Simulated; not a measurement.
**Two runs on AlGa$_{3}$N$_{4}$**

System: AlGa$_{3}$N$_{4}$ (R3m, 8 atoms in the cell).
Method of run 1: DFT PBE, scalar-relativistic, plane waves, PAW, PAW set soft_1, no spin polarisation.

The structure derives from a Materials Project entry. Text and figures count atoms from 1; the logs count them from 0 in places.

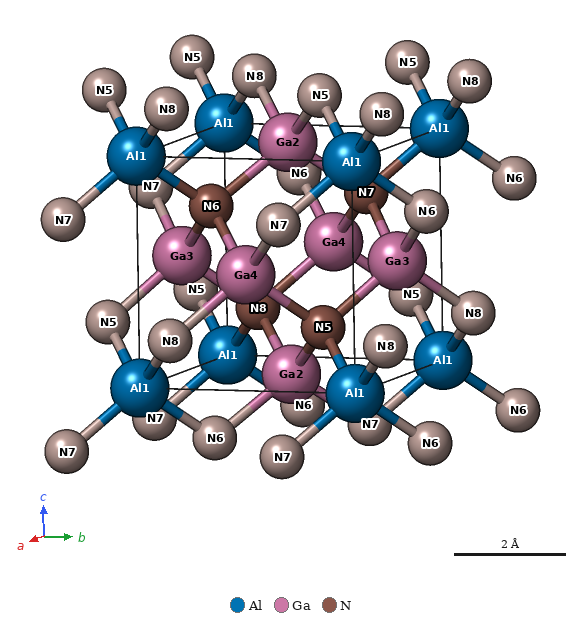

Fig. 1: The input geometry (ball-and-stick view of the cell of the calculation, seen slightly off an axis; neighbours outside the cell are drawn fainter; atoms are numbered from 1 in the order of the input). An atom can appear more than once, as a periodic image. Near neighbours in the periodic cell (some may lie outside the picture): Al has 4 N at 1.78 to 1.87 Å; Ga has 4 N at 1.83 to 1.93 Å; N has 1 Al at 1.78 to 1.87 Å and 3 Ga at 1.83 to 1.93 Å.

### Input file, run 1
```yaml
crystal:
  lattice:
    - [4.2584271268, 0.0869066761, 0.0869066761]
    - [0.0869066761, 4.2584271268, 0.0869066761]
    - [0.0869066761, 0.0869066761, 4.2584271268]
  atoms:
    - { symbol: Al, position: [0.0, 0.0, 0.0] }
    - { symbol: Ga, position: [0.5, 0.5, 0.0] }
    - { symbol: Ga, position: [0.5, 0.0, 0.5] }
    - { symbol: Ga, position: [0.0, 0.5, 0.5] }
    - { symbol: "N", position: [0.755779768, 0.755779768, 0.244220232] }
    - { symbol: "N", position: [0.755779768, 0.244220232, 0.755779768] }
    - { symbol: "N", position: [0.244220232, 0.755779768, 0.755779768] }
    - { symbol: "N", position: [0.244220232, 0.244220232, 0.244220232] }
basis:
  ecutwfc: 520.0
kpoints:
  mp_grid: { grid: [8, 8, 8] }
hamiltonian:
  xc: pbe
  pseudopotentials: { kind: paw, paw: { folder: soft_1 } }
scf:
  occupations: { method: gaussian, width: 0.05 }
output:
  forces: true
  stress: true
  eigenvalues: true
```

Command:
```bash
dft run input.yaml --threads 2 --pin off --max-ram 4096MiB --backend cpu --events-out ev --progress --plain --runs-dir out
```

Hardware: 2 threads of Arm Neoverse N1, 98 GiB of memory available, shared host.

### Output, shortened to warnings, some set-up lines, iterations and results (run 1)
```
Basis set: ecut = 520 eV, 2049 PW (Γ), exchange–correlation on 64×64×64 points (8 copies of the dense FFT grid, shifted against one another)
Symmetry: 6 space group operations
k-points: 65 of 512 (time reversal used)
Initial density: superposition of atomic densities (chi_scale 0.1, normalization cell, long waves kept (reshape's long-wave potential 0.03 eV rms))
[...]
SCF iter   1: F=—  HF=-13430.325589 eV  |F-HF|=—  |Δ(HF+E_count)|=         —  Δρ=1.45e-1  dr2=1.49e1  ethr=3.10e-3  ⟨swp⟩=6.5  Hψ=9703  notcnv=0
SCF iter   2: F=—  HF=-13426.119307 eV  |F-HF|=—  |Δ(HF+E_count)|=    4.21e0  Δρ=5.30e-2  dr2=1.32e0  ethr=3.10e-3  ⟨swp⟩=3.0  Hψ=5619  notcnv=0  defer=237
SCF iter   3: F=—  HF=-13425.863445 eV  |F-HF|=—  |Δ(HF+E_count)|=   2.56e-1  Δρ=2.19e-2  dr2=2.35e-1  ethr=2.13e-3  ⟨swp⟩=2.0  Hψ=2666  notcnv=0  defer=237
SCF iter   4: F=—  HF=-13425.838119 eV  |F-HF|=—  |Δ(HF+E_count)|=   2.53e-2  Δρ=2.99e-3  dr2=7.00e-3  ethr=3.79e-4  ⟨swp⟩=3.0  Hψ=4596  notcnv=0  defer=237
SCF iter   5: F=—  HF=-13425.837739 eV  |F-HF|=—  |Δ(HF+E_count)|=   3.80e-4  Δρ=2.90e-3  dr2=2.88e-3  ethr=1.13e-5  ⟨swp⟩=2.0  Hψ=4583  notcnv=0  defer=172
SCF iter   6: F=—  HF=-13425.838315 eV  |F-HF|=—  |Δ(HF+E_count)|=   5.76e-4  Δρ=1.00e-3  dr2=4.14e-4  ethr=4.65e-6  ⟨swp⟩=2.3  Hψ=4033  notcnv=0  defer=172
SCF iter   7: F=—  HF=-13425.838460 eV  |F-HF|=—  |Δ(HF+E_count)|=   1.46e-4  Δρ=2.17e-4  dr2=2.47e-5  ethr=6.67e-7  ⟨swp⟩=2.1  Hψ=4087  notcnv=0  defer=172
SCF iter   8: F=—  HF=-13425.838549 eV  |F-HF|=—  |Δ(HF+E_count)|=   8.81e-5  Δρ=7.17e-5  dr2=3.78e-6  ethr=3.98e-8  ⟨swp⟩=2.0  Hψ=4473  notcnv=0  defer=172
SCF iter   9: F=-13425.838548 eV  HF=-13425.838548 eV  |F-HF|=2.48e-8  |Δ(HF+E_count)|=   2.78e-7  Δρ=1.22e-5  dr2=9.73e-8  ethr=1.61e-10  ⟨swp⟩=9.4  Hψ=12508  notcnv=0
SCF 1 converged in 9 iterations: F = -13425.838548 eV  dr2 = 9.73e-8
SCF converged after 9 iterations
Free energy (F): -13425.838548 eV
Harris-Foulkes:  -13425.838548 eV  (|F-HF|=2.48e-8)
Internal energy: -13425.838548 eV  (E = F + TS)
E sigma→0 (E₀):  -13425.838548 eV
Fermi energy:    12.880201 eV
--- Per-component energies (eV) ---
  E_band       = 106.861862
  E_kinetic    = 906.014935
  E_local      = -4548.163046  (includes V_loc(G=0)·N_el)
  E_nonlocal   = -115.289497
  E_hartree    = 2855.790573
  E_xc         = -474.979080
  E_vxc        = -511.610113  (∫ρ·V_xc dr)
  E_paw        = -6974.748452  (= ΣΔE_a)
  E_vpaw       = -1335.667305  (= ΣTr[D̂ρ^β])
  E_aug_tail   = -0.000046  (compensation charges beyond the density's cutoff)
  E_ewald      = -5074.463935
  E_smearing   = -0.000000  (= −TS)
  E_closure    = 0.000000  (closes the sum)
  Σ components = -13425.838548   (vs F -13425.838548, Δ=0.00e0)
--- Forces (eV/Å), atoms counted from 1 ---
  atom   1  Al     0.62862758     0.62862758     0.62862758
  atom   2  Ga     0.64387925     0.64387925     0.63225803
  atom   3  Ga     0.64387925     0.63225803     0.64387925
  atom   4  Ga     0.63225803     0.64387925     0.64387925
  atom   5  N     -0.60704205    -0.60704205    -0.61172646
  atom   6  N     -0.60704205    -0.61172646    -0.60704205
  atom   7  N     -0.61172646    -0.60704205    -0.60704205
  atom   8  N     -0.72274353    -0.72274353    -0.72274353
  max |Σ_I F_I| component: 9.00e-5 eV/Å
--- Stress (GPa, compression-positive) ---
       46.124171     -11.848465     -11.848465
      -11.848465      46.124171     -11.848465
      -11.848465     -11.848465      46.124171
  P = ⅓ Tr σ = 46.1242 GPa (461.242 kbar)
```

The input of run 2 differs as follows (lines with − go, lines with + come):
```diff
-    - [4.2584271268, 0.0869066761, 0.0869066761]
-    - [0.0869066761, 4.2584271268, 0.0869066761]
-    - [0.0869066761, 0.0869066761, 4.2584271268]
+    - [4.6833011556, -0.2750216376, -0.2750216376]
+    - [-0.2750216376, 4.6833011556, -0.2750216376]
+    - [-0.2750216376, -0.2750216376, 4.6833011556]
```

Predict how the results change.

With the same functional and potentials, run 2 lies 57.9 meV per atom higher. The gap on the mesh goes from 3.13 to 0.88 eV. The pressure goes from 46.12 to −6.75 GPa. The largest force goes from 1.252 to 2.408 eV/Å. The volume per atom goes from 9.64 to 12.70 Å³. The SCF takes 8 iterations against 9. The plane waves at Γ go from 2049 to 2757.

### Output, shortened to warnings, some set-up lines, iterations and results (run 2)
```
Basis set: ecut = 520 eV, 2757 PW (Γ), exchange–correlation on 72×72×72 points (8 copies of the dense FFT grid, shifted against one another)
Symmetry: 6 space group operations
k-points: 65 of 512 (time reversal used)
Initial density: superposition of atomic densities (chi_scale 0.1, normalization cell, long waves kept (reshape's long-wave potential 0.05 eV rms))
[...]
SCF iter   1: F=—  HF=-13428.435767 eV  |F-HF|=—  |Δ(HF+E_count)|=         —  Δρ=1.07e-1  dr2=1.12e1  ethr=3.10e-3  ⟨swp⟩=6.1  Hψ=9606  notcnv=0  defer=4
SCF iter   2: F=—  HF=-13425.984060 eV  |F-HF|=—  |Δ(HF+E_count)|=    2.45e0  Δρ=4.92e-2  dr2=2.28e0  ethr=3.10e-3  ⟨swp⟩=2.5  Hψ=5659  notcnv=0  defer=229
SCF iter   3: F=—  HF=-13425.394462 eV  |F-HF|=—  |Δ(HF+E_count)|=   5.90e-1  Δρ=1.14e-2  dr2=1.01e-1  ethr=3.10e-3  ⟨swp⟩=2.0  Hψ=3369  notcnv=0  defer=229
SCF iter   4: F=—  HF=-13425.380014 eV  |F-HF|=—  |Δ(HF+E_count)|=   1.44e-2  Δρ=4.95e-3  dr2=1.72e-2  ethr=1.63e-4  ⟨swp⟩=2.0  Hψ=5362  notcnv=0  defer=226
SCF iter   5: F=—  HF=-13425.373483 eV  |F-HF|=—  |Δ(HF+E_count)|=   6.53e-3  Δρ=1.68e-3  dr2=2.36e-3  ethr=2.77e-5  ⟨swp⟩=2.0  Hψ=4618  notcnv=0  defer=161
SCF iter   6: F=—  HF=-13425.375357 eV  |F-HF|=—  |Δ(HF+E_count)|=   1.87e-3  Δρ=2.30e-4  dr2=4.80e-5  ethr=3.80e-6  ⟨swp⟩=2.7  Hψ=4308  notcnv=0  defer=161
SCF iter   7: F=—  HF=-13425.375460 eV  |F-HF|=—  |Δ(HF+E_count)|=   1.03e-4  Δρ=6.02e-5  dr2=4.20e-6  ethr=7.74e-8  ⟨swp⟩=2.4  Hψ=4252  notcnv=0  defer=161
SCF iter   8: F=-13425.375466 eV  HF=-13425.375465 eV  |F-HF|=9.50e-8  |Δ(HF+E_count)|=   5.02e-6  Δρ=1.24e-5  dr2=9.88e-8  ethr=1.61e-10  ⟨swp⟩=8.7  Hψ=12495  notcnv=0
SCF 1 converged in 8 iterations: F = -13425.375466 eV  dr2 = 9.88e-8
SCF converged after 8 iterations
Free energy (F): -13425.375466 eV
Harris-Foulkes:  -13425.375465 eV  (|F-HF|=9.50e-8)
Internal energy: -13425.375466 eV  (E = F + TS)
E sigma→0 (E₀):  -13425.375466 eV
Fermi energy:    7.899781 eV
--- Per-component energies (eV) ---
  E_band       = -110.722941
  E_kinetic    = 862.470540
  E_local      = -5239.204026  (includes V_loc(G=0)·N_el)
  E_nonlocal   = -120.227465
  E_hartree    = 3103.074163
  E_xc         = -460.480353
  E_vxc        = -492.259636  (∫ρ·V_xc dr)
  E_paw        = -6968.288423  (= ΣΔE_a)
  E_vpaw       = -1327.647622  (= ΣTr[D̂ρ^β])
  E_aug_tail   = -0.000043  (compensation charges beyond the density's cutoff)
  E_ewald      = -4602.719859
  E_smearing   = -0.000000  (= −TS)
  E_closure    = -0.000000  (closes the sum)
  Σ components = -13425.375466   (vs F -13425.375466, Δ=0.00e0)
--- Forces (eV/Å), atoms counted from 1 ---
  atom   1  Al    -1.30787612    -1.30787612    -1.30787612
  atom   2  Ga    -1.29706806    -1.29706806    -1.08760988
  atom   3  Ga    -1.29706806    -1.08760988    -1.29706806
  atom   4  Ga    -1.08760988    -1.29706806    -1.29706806
  atom   5  N      1.28135544     1.28135544     1.03631139
  atom   6  N      1.28135544     1.03631139     1.28135544
  atom   7  N      1.03631139     1.28135544     1.28135544
  atom   8  N      1.39042496     1.39042496     1.39042496
  max |Σ_I F_I| component: 1.75e-4 eV/Å
--- Stress (GPa, compression-positive) ---
       -6.745928      19.322899      19.322899
       19.322899      -6.745928      19.322899
       19.322899      19.322899      -6.745928
  P = ⅓ Tr σ = -6.7459 GPa (-67.459 kbar)
```

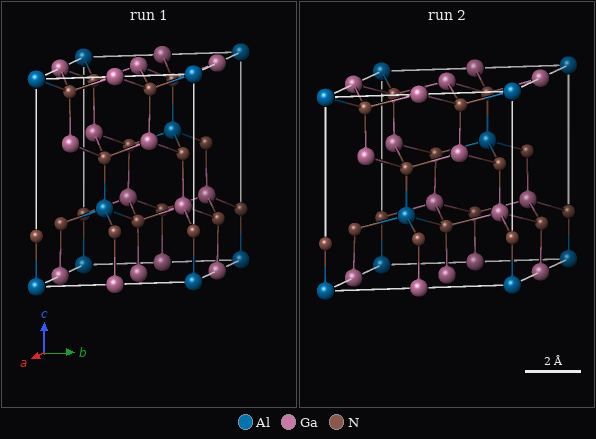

Fig. 2: The two input geometries at one scale (ball-and-stick view of the cell 3 times as large as that of the calculation, set on its symmetry axes, seen slightly off an axis). The atoms keep their places relative to the cell (all moves are under 0.005 Å). The volume changes by +31.7 %, with a = b 5.899 → 7.012 Å (+18.9 %), c 7.677 → 7.159 Å (−6.7 %). Among the contacts that change: Ga–N 1.833 → 2.129 Å, Al–N 1.777 → 2.062 Å, Ga–N 1.934 → 1.804 Å, Al–N 1.875 → 1.748 Å.

### The two runs side by side

| quantity | run 1 | run 2 |
| --- | --- | --- |
| outcome | converged | converged |
| free energy per atom (eV) | −1678.2298 | −1678.1719 |
| gap on the mesh (eV) | 3.13 | 0.88 |
| pressure (GPa) | 46.12 | −6.75 |
| volume per atom (Å³) | 9.64 | 12.70 |
| largest force (eV/Å) | 1.252 | 2.408 |
| SCF iterations | 9 | 8 |
| irreducible k-points | 65 | 65 |
| plane waves at Γ | 2049 | 2757 |
| wall time (shared host) | 26 s | 36 s |

For run 1: The cell is under a pressure of 46 GPa at this level, so it is not at its equilibrium volume. For run 2: The cell is under a tension of 6.7 GPa at this level, so it is not at its equilibrium volume.
